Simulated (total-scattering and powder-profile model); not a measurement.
# Reading crystallite size from peak widths: LiAg

LiAg, tetragonal, space group I4₁/amd (No. 141); a = 4.656 Å and c = 6.053 Å (computed by DFT). The lines were simulated for Cu Kα₁ radiation with everything equal but the crystallites: large ones, ones of 20 nm and 5 nm, and ones with a microstrain of 0.2 %. The left panel shows the shape that the simulation gives one line, without its neighbours; the right one shows the widths of all lines.

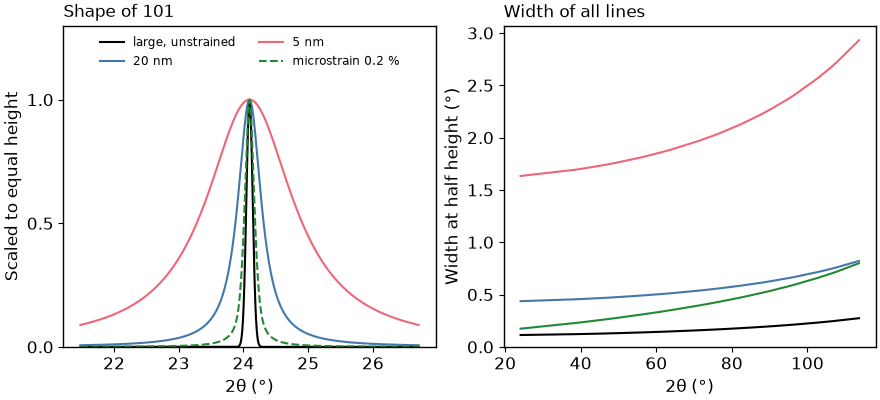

(101) at 24.1° is 0.113° wide for large, unstrained crystallites, which is the instrument's share, and 1.634° for crystallites of 5 nm. Scherrer's formula D = 0.9λ/(β cos θ), with the difference of 1.520° as β, gives 5.3 nm, close to the 5 nm put in. Microstrain, a spread of the lattice constants, broadens lines by 4ε tan θ and so acts most at high angles (0.174° to 0.800° wide over this range at 0.2 %), while the size broadens them by 1/cos θ, nearly evenly at low angles. That difference tells the two apart. Whether LiAg takes this structure at room conditions isn't tested here.
